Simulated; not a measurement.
# Which transitions make the dielectric constant of KBr?

KBr in the cubic space group Fm3̄m, with a = 6.600 Å. The response was computed with PBE, from independent transitions between the bands, on a mesh of 4 × 4 × 4 k-points, with Gaussian lines of 0.25 eV full width.

All transitions between bands add to the electrons' share of the dielectric constant, ε∞, each weighted by the inverse of its energy.

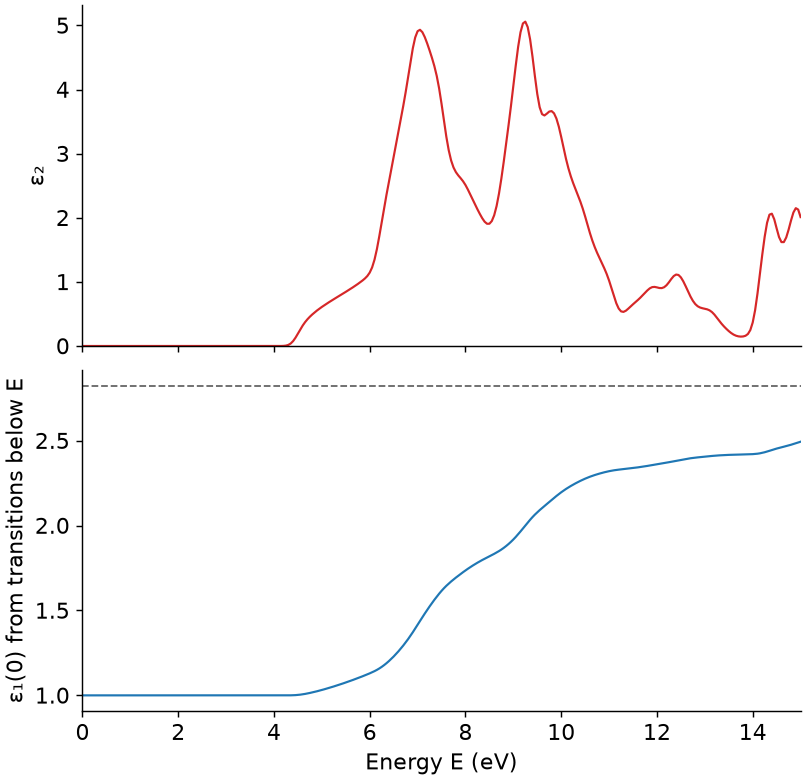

The lower curve adds up the transitions by ε₁(0) = 1 + (2/π) ∫ ε₂(E)/E dE, from zero to the energy on the axis. The dashed line marks where the run's own curve of ε₁ starts, 2.82. Half of what exceeds 1 is reached at 9.0 eV; transitions above 12 eV add 0.46. The integral ends at 2.49; the missing 0.33 belongs to transitions beyond the plot. Weighted with E instead of 1/E, the same integral counts electrons: up to 15 eV it comes to 6.0 electrons for each KBr.

Without local fields ε∞ as a rule comes out larger than with them. The attraction between electron and hole is left out; with a gap this wide it binds excitons that shape the first part of a measured spectrum. Since PBE tends to underestimate gaps, a measured ε∞ is probably lower.

Cost of the run (SCF and optical response, PBE, KBr, 2 atoms, k-mesh 6×6×6, cutoff 420 eV, dense mesh 4×4×4): 1.4 s of wall time on 4 threads of Intel Xeon 6975P-C (Granite Rapids), shared host.
